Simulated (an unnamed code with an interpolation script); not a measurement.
# Density of states of CsPbCl₃: PBE and G₀W₀

CsPbCl₃, cubic, space group Pm3̄m (No. 221); a = 5.605 Å. PBE levels and G₀W₀ quasiparticle levels, both computed with an electronic-structure code and interpolated to a dense mesh through Wannier functions; each level is drawn as a Gaussian (σ = 0.21 eV), and only the bands next to the gap are shown, the empty ones as far up as the interpolation can be trusted.

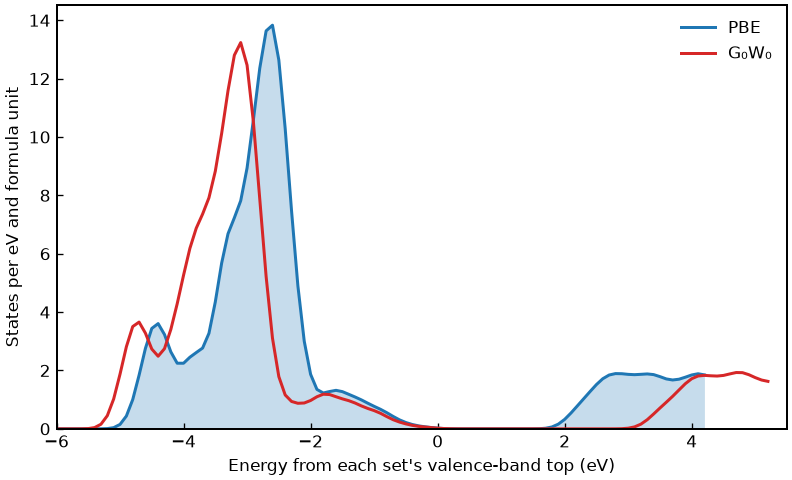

The quasiparticle correction widens the gap from 1.94 to 3.22 eV. Spin–orbit coupling is left out. It splits the 6p states of Pb by over 1 eV, which narrows such gaps, often by several tenths of an eV. Basis and mesh are finite, so the G₀W₀ gap isn't fully converged. It also depends on the PBE levels that it starts from.

Measured cost of this study's runs, whether or not they are used above (PBE, CsPbCl3, 5 atoms, k-mesh 4×4×4, cutoff 420 eV), all on 1 × NVIDIA H100 80GB HBM3 (shared by up to 6 runs) with 2 threads of AMD EPYC 7R13 (Zen 3), shared host:

| run | empty bands | screening cutoff | frequencies | wall time |
| --- | --- | --- | --- | --- |
| SCF and Wannier overlaps | – | – | – | 21 s |
| G0W0 | 734 | 150 eV | contour deformation | 44 s |
